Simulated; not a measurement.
# Density of states of CsSnBr₃ by PBEsol and LDA

CsSnBr₃, cubic, space group Pm3̄m (No. 221); a = 5.839 Å. The same cell was run with PBEsol and LDA. Each set counts from its own valence-band top. Curves are smoothed (Gaussian, σ = 0.1 eV).

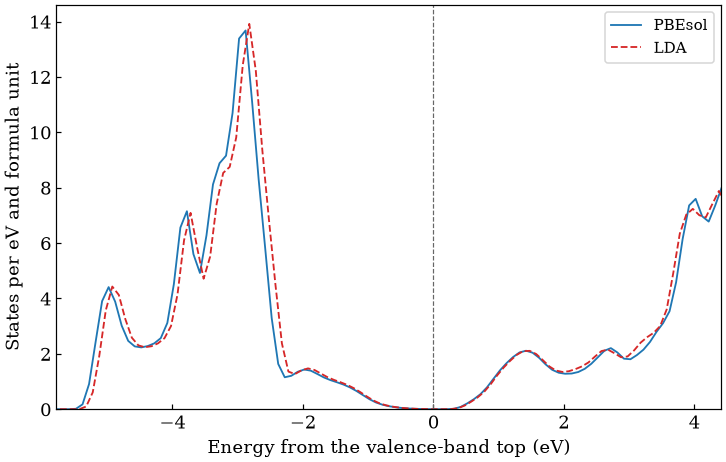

Means are taken over the group of filled bands that holds most of a shell.

```
 level  gap (eV)  mean energy of filled Br 4p (eV)  mean energy of filled Sn 4d (eV)  mean energy of filled Br 4s (eV)
PBEsol      0.42                             −3.32                            −22.08                            −15.27
   LDA      0.43                             −3.23                            −22.02                            −15.22
```

The gaps agree to within 0.03 eV. Counted from the valence-band top, the filled Br 4p states lie at −3.23 eV on average with LDA and at −3.32 eV with PBEsol.

The run has no spin–orbit coupling, which matters for Br and Sn.

Values given without a source come from calculations.

What the underlying runs cost (SCF, bands and DOS, CsSnBr3, 5 atoms, k-mesh 4×4×4, cutoff 420 eV, dense mesh 8×8×8), all on 4 threads of Intel Xeon Platinum 8581C at 2.30GHz (Emerald Rapids), shared host:

| level | wall time |
| --- | --- |
| PBEsol | 5.1 s |
| LDA | 4.8 s |
